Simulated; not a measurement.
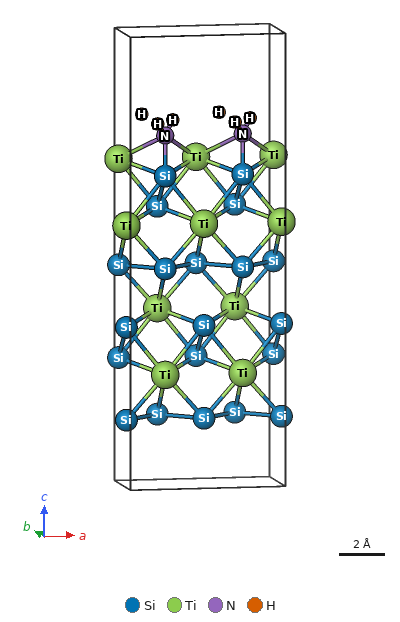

Figure 1. The starting structure (ball-and-stick view of the 2 × 1 repeat of the cell, with the vacuum cut short, seen slightly off an axis). An atom can appear more than once, as a periodic image.

# Geometry relaxation, with input and output: Ti4Si8H2N (part 1 of 4)

Ti4Si8H2N (slab, 15 atoms in the cell), computed with DFT PBE, scalar-relativistic, plane waves, PAW, spin-polarised.

The structure derives from a Materials Project entry. The input holds or restrains some coordinates. Forces given for the steps count only the free coordinates. It belongs to a series of runs on one base structure; here: NH2 at a top Si site, atoms relaxed.

Log
```
Engine: dft, x86_64-unknown-linux-gnu
Pseudopotentials: kind: paw
Pseudopotential: Si, paw, valence charge 4, recommended cutoff 420 eV (normal), Si.paw
Pseudopotential: Ti, paw, valence charge 12, recommended cutoff 420 eV (normal), Ti.paw
Pseudopotential: N, paw, valence charge 5, recommended cutoff 420 eV (normal), N.paw
Pseudopotential: H, paw, valence charge 1, recommended cutoff 420 eV (normal), H.paw
Functional definition: PBE
  parameter kappa = 0.804
  parameter beta = 0.06672455060314922
  exchange = pbe_x(kappa = kappa, mu = beta*pi^2/3)
  correlation = pbe_c(beta = beta)
Crystal: 15 atoms, lattice volume = 394.830 Å³
Basis set: ecut = 600 eV, 13045 PW (Γ), exchange–correlation on 60×60×512 points (8 copies of the dense FFT grid, shifted against one another)
Bands: 59, of which v1, the nominal top of the filled ones, is band 44 counted from 1 (43 counted from 0)
Symmetry: 2 space group operations
k-points: 25 of 49
Non-local potential: Si, projectors of the file, l = 0: 2, l = 1: 2, l = 2: 2
Non-local potential: Ti, projectors of the file, l = 0: 3, l = 1: 2, l = 2: 3, l = 3: 1
Non-local potential: N, projectors of the file, l = 0: 2, l = 1: 2, l = 2: 1
Non-local potential: H, projectors of the file, l = 0: 2, l = 1: 1
PAW form: soft (Blöchl's): semilocal exchange-correlation on the pseudo side does not see the compensation charge
PAW one-centre angular grid: Si, 110 points (default); XC on 64 Gauss nodes
PAW one-centre angular grid: Ti, 590 points (default); XC on 64 Gauss nodes
PAW one-centre angular grid: N, 110 points (default); XC on 64 Gauss nodes
PAW one-centre angular grid: H, 110 points (default); XC on 64 Gauss nodes
Initial density: superposition of atomic densities (neutral atoms: chi_scale 0, normalization atom)
Starting moments: Σ|m| = 1 μB on 1 of 15 sites
Initial wavefunctions: pseudopotential atomic-orbital guess
Functional: x = pbe(κ = 0.804, μ = 0.2195149727645171), c = pbe(β = 0.06672455060314922)
SCF iter   1: F=—  HF=-15500.709252 eV  |F-HF|=—  |Δ(HF+E_count)|=         —  Δρ=2.39e-2 (↑1.99e-2 ↓2.39e-2)  dr2=8.09e1  dr2_m=2.47e-1  M=0.148 μB ∫|m|=0.403 μB  β_m=0.35  ethr=3.10e-3  p=0.000 e·Å  D=9.55e-8 V/Å  ΔV_dip=-0.00 eV  dr2_dipole=2.31e1  V_vac-E_F(+/−)=7.37/7.37 eV  ⟨swp⟩=9.8  Hψ=17542  notcnv=0
Mixer restart at iter 1: flushing history
efield: sawtooth ramp at fractional position 0.9800 (placed from the atoms, in the widest stretch of the axis that holds none; the zero of the levels goes with the place), width 0.0400; the density the first Hamiltonian is built on has a dipole p = 0.000 e·Å; the dipole correction subtracts the counter field D = 9.55e-8 V/Å, which shifts the + side's vacuum level by -0.00 eV against the − side's; the planar-averaged density in the ramp window peaks in size at 3.7e-7 e/Å³
preconditioner: auto → LDOS  [metal: Δε(μ)=0.027 eV  Ē_g=6.655 eV  σ=0.100 eV  W_gap=0.15  n_scr=64 (ndim 8)  ℏωp=13.6 eV  f_vac=0.466  D(μ)=5.95/eV (n_scr^D=16)]
spin=Collinear: LDOS preconditioning applied to the charge; magnetization (m = ρ↑ − ρ↓) channel mixes plain (no charge-response kernel on spin).
SCF iter   2: F=—  HF=-15502.494936 eV  |F-HF|=—  |Δ(HF+E_count)|=    1.79e0  Δρ=1.34e-2 (↑1.34e-2 ↓1.30e-2)  dr2=1.96e1  dr2_m=1.71e-1  M=0.159 μB ∫|m|=0.271 μB  β_m=0.43  ethr=3.10e-3  p=0.172 e·Å  D=7.90e-2 V/Å  ΔV_dip=-2.48 eV  dr2_dipole=2.41e0  V_vac-E_F(+/−)=4.40/6.87 eV  ⟨swp⟩=3.7  Hψ=6614  notcnv=0  defer=363
density mixer auto → msr1: a metal under ldos (density of states about μ 1.31 of a free-electron gas's, 64 screened modes)
SCF iter   3: F=—  HF=-15504.262159 eV  |F-HF|=—  |Δ(HF+E_count)|=    1.77e0  Δρ=1.17e-2 (↑1.17e-2 ↓8.04e-3)  dr2=9.85e0  dr2_m=4.69e-2  M=0.075 μB ∫|m|=0.148 μB  β_m=0.66  ethr=3.10e-3  p=0.287 e·Å  D=1.32e-1 V/Å  ΔV_dip=-4.13 eV  dr2_dipole=6.86e0  V_vac-E_F(+/−)=2.04/6.17 eV  ⟨swp⟩=5.3  Hψ=5978  notcnv=0  defer=374
SCF iter   4: F=—  HF=-15504.055831 eV  |F-HF|=—  |Δ(HF+E_count)|=   2.06e-1  Δρ=6.07e-3 (↑6.07e-3 ↓4.42e-3)  dr2=2.29e0  dr2_m=1.90e-2  M=0.014 μB ∫|m|=0.089 μB  β_m=0.65  ethr=3.10e-3  p=0.167 e·Å  D=7.67e-2 V/Å  ΔV_dip=-2.41 eV  dr2_dipole=6.55e-1  V_vac-E_F(+/−)=3.20/5.61 eV  ⟨swp⟩=4.0  Hψ=5303  notcnv=0  defer=342
SCF iter   5: F=—  HF=-15504.023549 eV  |F-HF|=—  |Δ(HF+E_count)|=   3.23e-2  Δρ=3.96e-3 (↑3.96e-3 ↓3.52e-3)  dr2=2.19e0  dr2_m=9.01e-3  M=-0.024 μB ∫|m|=0.082 μB  β_m=0.74  ethr=2.64e-3  p=0.147 e·Å  D=6.73e-2 V/Å  ΔV_dip=-2.11 eV  dr2_dipole=1.11e0  V_vac-E_F(+/−)=3.28/5.39 eV  ⟨swp⟩=2.0  Hψ=3429  notcnv=0  defer=342
SCF iter   6: F=—  HF=-15504.046057 eV  |F-HF|=—  |Δ(HF+E_count)|=   2.25e-2  Δρ=2.68e-3 (↑2.67e-3 ↓2.68e-3)  dr2=1.52e0  dr2_m=1.71e-3  M=-0.040 μB ∫|m|=0.068 μB  β_m=0.68  ethr=2.52e-3  p=0.146 e·Å  D=6.69e-2 V/Å  ΔV_dip=-2.10 eV  dr2_dipole=9.03e-1  V_vac-E_F(+/−)=3.09/5.18 eV  ⟨swp⟩=1.1  Hψ=2993  notcnv=0  defer=342
SCF iter   7: F=—  HF=-15504.041344 eV  |F-HF|=—  |Δ(HF+E_count)|=         —  Δρ=1.42e-3 (↑1.41e-3 ↓1.42e-3)  dr2=3.97e-1  dr2_m=2.65e-4  M=-0.044 μB ∫|m|=0.055 μB  β_m=0.68  ethr=1.75e-3  p=0.160 e·Å  D=7.33e-2 V/Å  ΔV_dip=-2.30 eV  dr2_dipole=2.45e-1  V_vac-E_F(+/−)=2.82/5.12 eV  ⟨swp⟩=1.1  Hψ=2968  notcnv=0  defer=342
SCF iter   8: F=—  HF=-15504.041049 eV  |F-HF|=—  |Δ(HF+E_count)|=   2.95e-4  Δρ=1.16e-3 (↑1.16e-3 ↓1.14e-3)  dr2=3.02e-1  dr2_m=1.77e-4  M=-0.042 μB ∫|m|=0.052 μB  β_m=0.49  ethr=4.56e-4  p=0.161 e·Å  D=7.38e-2 V/Å  ΔV_dip=-2.32 eV  dr2_dipole=1.96e-1  V_vac-E_F(+/−)=2.82/5.13 eV  ⟨swp⟩=1.4  Hψ=3057  notcnv=0  defer=336
SCF iter   9: F=—  HF=-15504.039816 eV  |F-HF|=—  |Δ(HF+E_count)|=   1.23e-3  Δρ=8.59e-4 (↑8.59e-4 ↓8.31e-4)  dr2=1.73e-1  dr2_m=1.44e-4  M=-0.038 μB ∫|m|=0.046 μB  β_m=0.55  ethr=3.47e-4  p=0.166 e·Å  D=7.60e-2 V/Å  ΔV_dip=-2.38 eV  dr2_dipole=1.10e-1  V_vac-E_F(+/−)=2.77/5.15 eV  ⟨swp⟩=1.5  Hψ=3164  notcnv=0  defer=336
SCF iter  10: F=—  HF=-15504.038183 eV  |F-HF|=—  |Δ(HF+E_count)|=   1.63e-3  Δρ=5.19e-4 (↑5.19e-4 ↓4.67e-4)  dr2=4.61e-2  dr2_m=5.34e-5  M=-0.042 μB ∫|m|=0.049 μB  β_m=0.41  ethr=1.98e-4  p=0.170 e·Å  D=7.79e-2 V/Å  ΔV_dip=-2.44 eV  dr2_dipole=2.47e-2  V_vac-E_F(+/−)=2.70/5.14 eV  ⟨swp⟩=1.8  Hψ=3530  notcnv=0  defer=336
SCF iter  11: F=—  HF=-15504.037524 eV  |F-HF|=—  |Δ(HF+E_count)|=   6.60e-4  Δρ=1.90e-4 (↑1.90e-4 ↓1.16e-4)  dr2=6.92e-4  dr2_m=1.87e-5  M=-0.048 μB ∫|m|=0.053 μB  β_m=0.63  ethr=5.30e-5  p=0.170 e·Å  D=7.81e-2 V/Å  ΔV_dip=-2.45 eV  dr2_dipole=1.60e-7  V_vac-E_F(+/−)=2.71/5.16 eV  ⟨swp⟩=1.8  Hψ=3546  notcnv=0  defer=331
SCF iter  12: F=—  HF=-15504.037478 eV  |F-HF|=—  |Δ(HF+E_count)|=   4.56e-5  Δρ=6.80e-5 (↑6.80e-5 ↓6.29e-5)  dr2=7.41e-5  dr2_m=1.21e-5  M=-0.056 μB ∫|m|=0.061 μB  β_m=0.70  ethr=7.96e-7  p=0.168 e·Å  D=7.72e-2 V/Å  ΔV_dip=-2.42 eV  dr2_dipole=8.63e-6  V_vac-E_F(+/−)=2.72/5.15 eV  ⟨swp⟩=2.6  Hψ=4582  notcnv=0  defer=325
SCF iter  13: F=—  HF=-15504.037499 eV  |F-HF|=—  |Δ(HF+E_count)|=   2.15e-5  Δρ=9.00e-5 (↑9.00e-5 ↓5.15e-5)  dr2=3.81e-5  dr2_m=1.71e-5  M=-0.066 μB ∫|m|=0.071 μB  β_m=0.85  ethr=8.52e-8  p=0.167 e·Å  D=7.66e-2 V/Å  ΔV_dip=-2.40 eV  dr2_dipole=1.07e-5  V_vac-E_F(+/−)=2.74/5.15 eV  ⟨swp⟩=2.6  Hψ=4986  notcnv=0  defer=325
SCF iter  14: F=—  HF=-15504.037549 eV  |F-HF|=—  |Δ(HF+E_count)|=   4.97e-5  Δρ=9.97e-5 (↑8.12e-5 ↓9.97e-5)  dr2=1.35e-5  dr2_m=2.85e-5  M=-0.081 μB ∫|m|=0.087 μB  β_m=0.31  ethr=4.38e-8  p=0.167 e·Å  D=7.63e-2 V/Å  ΔV_dip=-2.40 eV  dr2_dipole=1.36e-6  V_vac-E_F(+/−)=2.75/5.15 eV  ⟨swp⟩=3.0  Hψ=5276  notcnv=0  defer=324
SCF iter  15: F=-15504.037635 eV  HF=-15504.037626 eV  |F-HF|=8.32e-6  |Δ(HF+E_count)|=   7.71e-5  Δρ=1.28e-4 (↑9.87e-5 ↓1.28e-4)  dr2=2.66e-5  dr2_m=4.56e-5  M=-0.100 μB ∫|m|=0.108 μB  β_m=0.45  ethr=1.55e-8  p=0.166 e·Å  D=7.62e-2 V/Å  ΔV_dip=-2.39 eV  dr2_dipole=2.70e-6  V_vac-E_F(+/−)=2.76/5.15 eV  ⟨swp⟩=3.5  Hψ=5955  notcnv=0  defer=323
SCF iter  16: F=-15504.037860 eV  HF=-15504.037818 eV  |F-HF|=4.11e-5  |Δ(HF+E_count)|=   1.92e-4  Δρ=1.58e-4 (↑1.45e-4 ↓1.58e-4)  dr2=1.41e-5  dr2_m=8.22e-5  M=-0.138 μB ∫|m|=0.149 μB  β_m=0.59  ethr=1.55e-8  p=0.167 e·Å  D=7.64e-2 V/Å  ΔV_dip=-2.40 eV  dr2_dipole=5.73e-6  V_vac-E_F(+/−)=2.75/5.15 eV  ⟨swp⟩=4.2  Hψ=6489  notcnv=0  defer=323
SCF iter  17: F=-15504.038390 eV  HF=-15504.038348 eV  |F-HF|=4.21e-5  |Δ(HF+E_count)|=   5.29e-4  Δρ=2.53e-4 (↑1.85e-4 ↓2.53e-4)  dr2=7.93e-5  dr2_m=1.72e-4  M=-0.212 μB ∫|m|=0.229 μB  β_m=0.73  ethr=1.55e-8  p=0.167 e·Å  D=7.66e-2 V/Å  ΔV_dip=-2.40 eV  dr2_dipole=4.04e-10  V_vac-E_F(+/−)=2.74/5.15 eV  ⟨swp⟩=4.9  Hψ=6892  notcnv=0  defer=323
SCF iter  18: F=-15504.039301 eV  HF=-15504.039706 eV  |F-HF|=4.05e-4  |Δ(HF+E_count)|=   1.36e-3  Δρ=3.84e-4 (↑1.93e-4 ↓3.84e-4)  dr2=5.85e-4  dr2_m=2.88e-4  M=-0.347 μB ∫|m|=0.377 μB  β_m=0.79  ethr=1.55e-8  p=0.169 e·Å  D=7.74e-2 V/Å  ΔV_dip=-2.43 eV  dr2_dipole=2.60e-5  V_vac-E_F(+/−)=2.72/5.15 eV  ⟨swp⟩=5.6  Hψ=8770  notcnv=0  defer=323
SCF iter  19: F=-15504.040014 eV  HF=-15504.041109 eV  |F-HF|=1.10e-3  |Δ(HF+E_count)|=         —  Δρ=3.60e-4 (↑3.24e-4 ↓3.60e-4)  dr2=1.06e-3  dr2_m=3.06e-4  M=-0.573 μB ∫|m|=0.634 μB  β_m=1.00  ethr=1.55e-8  p=0.171 e·Å  D=7.85e-2 V/Å  ΔV_dip=-2.46 eV  dr2_dipole=4.53e-4  V_vac-E_F(+/−)=2.69/5.15 eV  ⟨swp⟩=6.8  Hψ=9683  notcnv=0  defer=321
SCF iter  20: F=—  HF=-15504.037539 eV  |F-HF|=—  |Δ(HF+E_count)|=   3.57e-3  Δρ=1.88e-4 (↑1.88e-4 ↓1.79e-4)  dr2=8.03e-4  dr2_m=2.68e-5  M=-0.027 μB ∫|m|=0.030 μB  β_m=0.80  ethr=1.55e-8  p=0.166 e·Å  D=7.60e-2 V/Å  ΔV_dip=-2.39 eV  dr2_dipole=8.59e-5  V_vac-E_F(+/−)=2.77/5.15 eV  ⟨swp⟩=7.4  Hψ=11813  notcnv=0  defer=314
SCF iter  21: F=—  HF=-15504.038963 eV  |F-HF|=—  |Δ(HF+E_count)|=   1.42e-3  Δρ=4.95e-4 (↑4.92e-4 ↓4.95e-4)  dr2=2.30e-4  dr2_m=8.77e-4  M=-0.266 μB ∫|m|=0.288 μB  β_m=0.90  ethr=1.55e-8  p=0.169 e·Å  D=7.77e-2 V/Å  ΔV_dip=-2.44 eV  dr2_dipole=1.72e-4  V_vac-E_F(+/−)=2.71/5.15 eV  ⟨swp⟩=6.2  Hψ=9270  notcnv=0  defer=307
SCF iter  22: F=—  HF=-15504.038546 eV  |F-HF|=—  |Δ(HF+E_count)|=   4.17e-4  Δρ=4.37e-4 (↑4.37e-4 ↓4.02e-4)  dr2=3.28e-4  dr2_m=6.30e-4  M=-0.231 μB ∫|m|=0.250 μB  β_m=0.95  ethr=1.55e-8  p=0.169 e·Å  D=7.75e-2 V/Å  ΔV_dip=-2.43 eV  dr2_dipole=2.66e-4  V_vac-E_F(+/−)=2.72/5.15 eV  ⟨swp⟩=4.1  Hψ=6516  notcnv=0  defer=307
SCF iter  23: F=—  HF=-15504.040058 eV  |F-HF|=—  |Δ(HF+E_count)|=   1.51e-3  Δρ=4.79e-4 (↑4.79e-4 ↓4.47e-4)  dr2=1.60e-4  dr2_m=7.70e-4  M=-0.377 μB ∫|m|=0.411 μB  β_m=0.97  ethr=1.55e-8  p=0.169 e·Å  D=7.77e-2 V/Å  ΔV_dip=-2.44 eV  dr2_dipole=8.60e-5  V_vac-E_F(+/−)=2.71/5.15 eV  ⟨swp⟩=5.7  Hψ=8691  notcnv=0  defer=307
SCF iter  24: F=—  HF=-15504.039404 eV  |F-HF|=—  |Δ(HF+E_count)|=   6.54e-4  Δρ=4.77e-4 (↑4.77e-4 ↓4.39e-4)  dr2=5.39e-5  dr2_m=7.54e-4  M=-0.321 μB ∫|m|=0.349 μB  β_m=0.35  ethr=1.55e-8  p=0.169 e·Å  D=7.74e-2 V/Å  ΔV_dip=-2.43 eV  dr2_dipole=1.63e-5  V_vac-E_F(+/−)=2.72/5.15 eV  ⟨swp⟩=4.7  Hψ=6733  notcnv=0  defer=307
SCF iter  25: F=—  HF=-15504.040306 eV  |F-HF|=—  |Δ(HF+E_count)|=   9.03e-4  Δρ=4.59e-4 (↑4.59e-4 ↓4.26e-4)  dr2=1.28e-4  dr2_m=7.07e-4  M=-0.400 μB ∫|m|=0.436 μB  β_m=0.98  ethr=1.55e-8  p=0.170 e·Å  D=7.78e-2 V/Å  ΔV_dip=-2.44 eV  dr2_dipole=7.26e-5  V_vac-E_F(+/−)=2.71/5.15 eV  ⟨swp⟩=5.1  Hψ=7833  notcnv=0  defer=307
SCF iter  26: F=—  HF=-15504.039393 eV  |F-HF|=—  |Δ(HF+E_count)|=   9.13e-4  Δρ=4.73e-4 (↑4.73e-4 ↓4.57e-4)  dr2=8.59e-5  dr2_m=7.79e-4  M=-0.319 μB ∫|m|=0.346 μB  β_m=0.41  ethr=1.55e-8  p=0.169 e·Å  D=7.73e-2 V/Å  ΔV_dip=-2.42 eV  dr2_dipole=3.28e-5  V_vac-E_F(+/−)=2.72/5.15 eV  ⟨swp⟩=5.2  Hψ=7886  notcnv=0  defer=307
SCF iter  27: F=-15504.040470 eV  HF=-15504.040680 eV  |F-HF|=2.10e-4  |Δ(HF+E_count)|=   1.29e-3  Δρ=4.08e-4 (↑3.93e-4 ↓4.08e-4)  dr2=1.34e-4  dr2_m=5.78e-4  M=-0.437 μB ∫|m|=0.478 μB  β_m=0.55  ethr=1.55e-8  p=0.170 e·Å  D=7.81e-2 V/Å  ΔV_dip=-2.45 eV  dr2_dipole=9.05e-5  V_vac-E_F(+/−)=2.70/5.15 eV  ⟨swp⟩=5.6  Hψ=8774  notcnv=0  defer=307
SCF iter  28: F=-15504.041357 eV  HF=-15504.041357 eV  |F-HF|=1.51e-7  |Δ(HF+E_count)|=   6.77e-4  Δρ=6.52e-5 (↑4.54e-5 ↓6.52e-5)  dr2=1.56e-5  dr2_m=8.69e-6  M=-0.560 μB ∫|m|=0.623 μB  β_m=0.77  ethr=1.55e-8  p=0.174 e·Å  D=7.97e-2 V/Å  ΔV_dip=-2.50 eV  dr2_dipole=1.51e-7  V_vac-E_F(+/−)=2.65/5.15 eV  ⟨swp⟩=6.0  Hψ=9072  notcnv=0  defer=309
SCF iter  29: F=-15504.041355 eV  HF=-15504.041368 eV  |F-HF|=1.24e-5  |Δ(HF+E_count)|=   1.06e-5  Δρ=8.15e-5 (↑8.15e-5 ↓7.26e-5)  dr2=7.95e-6  dr2_m=2.11e-5  M=-0.579 μB ∫|m|=0.646 μB  β_m=0.88  ethr=1.55e-8  p=0.174 e·Å  D=7.98e-2 V/Å  ΔV_dip=-2.50 eV  dr2_dipole=4.63e-6  V_vac-E_F(+/−)=2.65/5.15 eV  ⟨swp⟩=4.0  Hψ=6563  notcnv=0  defer=309
SCF iter  30: F=-15504.041368 eV  HF=-15504.041371 eV  |F-HF|=2.90e-6  |Δ(HF+E_count)|=   3.32e-6  Δρ=3.52e-5 (↑3.52e-5 ↓3.43e-5)  dr2=2.13e-6  dr2_m=4.34e-6  M=-0.557 μB ∫|m|=0.620 μB  β_m=0.93  ethr=9.13e-9  p=0.173 e·Å  D=7.95e-2 V/Å  ΔV_dip=-2.49 eV  dr2_dipole=1.49e-6  V_vac-E_F(+/−)=2.66/5.15 eV  ⟨swp⟩=4.4  Hψ=6669  notcnv=0  defer=309
SCF iter  31: F=-15504.041375 eV  HF=-15504.041375 eV  |F-HF|=3.47e-7  |Δ(HF+E_count)|=   4.07e-6  Δρ=1.56e-5 (↑1.56e-5 ↓1.48e-5)  dr2=3.32e-7  dr2_m=8.28e-7  M=-0.563 μB ∫|m|=0.626 μB  β_m=0.90  ethr=2.45e-9  p=0.174 e·Å  D=7.96e-2 V/Å  ΔV_dip=-2.50 eV  dr2_dipole=1.52e-7  V_vac-E_F(+/−)=2.65/5.15 eV  ⟨swp⟩=3.6  Hψ=6032  notcnv=0  defer=309
SCF iter  32: F=-15504.041376 eV  HF=-15504.041376 eV  |F-HF|=1.41e-7  |Δ(HF+E_count)|=   8.69e-7  Δρ=2.86e-6 (↑1.59e-6 ↓2.86e-6)  dr2=1.38e-7  dr2_m=1.31e-8  M=-0.567 μB ∫|m|=0.631 μB  ethr=3.82e-10  p=0.174 e·Å  D=7.96e-2 V/Å  ΔV_dip=-2.50 eV  dr2_dipole=2.44e-8  V_vac-E_F(+/−)=2.65/5.15 eV  ⟨swp⟩=24.5  Hψ=21511  notcnv=0
at 6 of the mixer's solves, the last at iteration 26, it left a direction of its history that read negative out of its fit and stepped the other way along it
SCF 1 converged in 32 iterations: F = -15504.041376 eV  dr2 = 1.38e-7
  greatest PAW one-centre occupation: 0.999 electrons in one spin orbital (limit 2), on the Ti atom at site 2 (counted from 0), in its partial waves of l = 0
relax step   1: F+E_penalty+E_count = -15504.04137583 eV  Δ(F+E_penalty+E_count) = +0.000e0 eV  max|allowed force component| = 1.590e0 eV/Å  Δτ_max = 0.0000 Å  (32 SCF iters, dr2 threshold 4.00e-5 eV, accepted)
Initial density: handed on by an earlier stage of this run
Starting moments: Σ|m| = 1 μB on 1 of 15 sites; this step starts from the density that it was given
Initial wavefunctions: those handed on with the density
iter 1 solved again at ethr=7.73e-4 eV; its pass at ethr=3.10e-3 eV (dr2=6.72e-1 eV) is discarded
```

The PBE relaxation behind this (15 atoms in its input) took 12 min on 2 threads of AMD EPYC 9R45 (Zen 5), with a peak memory of 2 GiB. Command: `dft run input.yaml --threads 2 --pin off --max-ram 4423MiB --backend cpu --events-out ev --progress --plain --runs-dir out`. The host was shared, so the time is rough. The program was a development build.
